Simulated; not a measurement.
# Phonon dispersion of LuBi

LuBi in the cubic space group Fm3̄m; a = 6.134 Å. The phonons were computed with PBEsol from force constants that density-functional perturbation theory gave on 4 × 4 × 4 wavevectors (a plane-wave cutoff of 420 eV and 12 × 12 × 12 k-points), at the computed lattice constants.

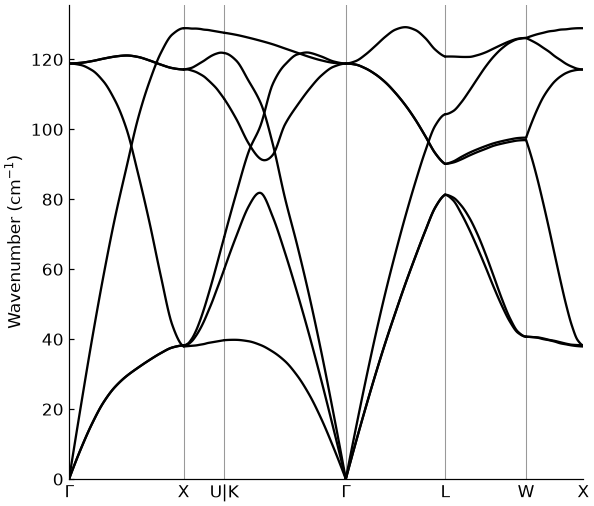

## Read from the plot

1. What is the highest frequency on the path, in cm⁻¹ and in meV?
2. Which of the acoustic branches coincide along a line from Γ?
3. What do the slopes of the acoustic branches at Γ tell?
4. How many atoms does the primitive cell hold, judging by the number of branches?

## Answers

1. 129 cm⁻¹, which is 16.0 meV.
2. Along Γ–L, for example, the two lowest branches coincide: they are the transverse acoustic pair, which reaches 81.3 cm⁻¹ at L.
3. The slopes of the acoustic branches next to Γ give speeds of sound towards X of 1.5 km/s for the two transverse waves and 3.7 km/s for the longitudinal one.
4. Two: there are 6 branches, three for each atom.

The run says nothing on whether this crystal structure is the stable one.

Run time: 9.5 min on 4 threads of Arm Neoverse V1, shared host (DFPT phonons, PBEsol, LuBi, 2 atoms, k-mesh 12×12×12, cutoff 420 eV, q-mesh 4×4×4).
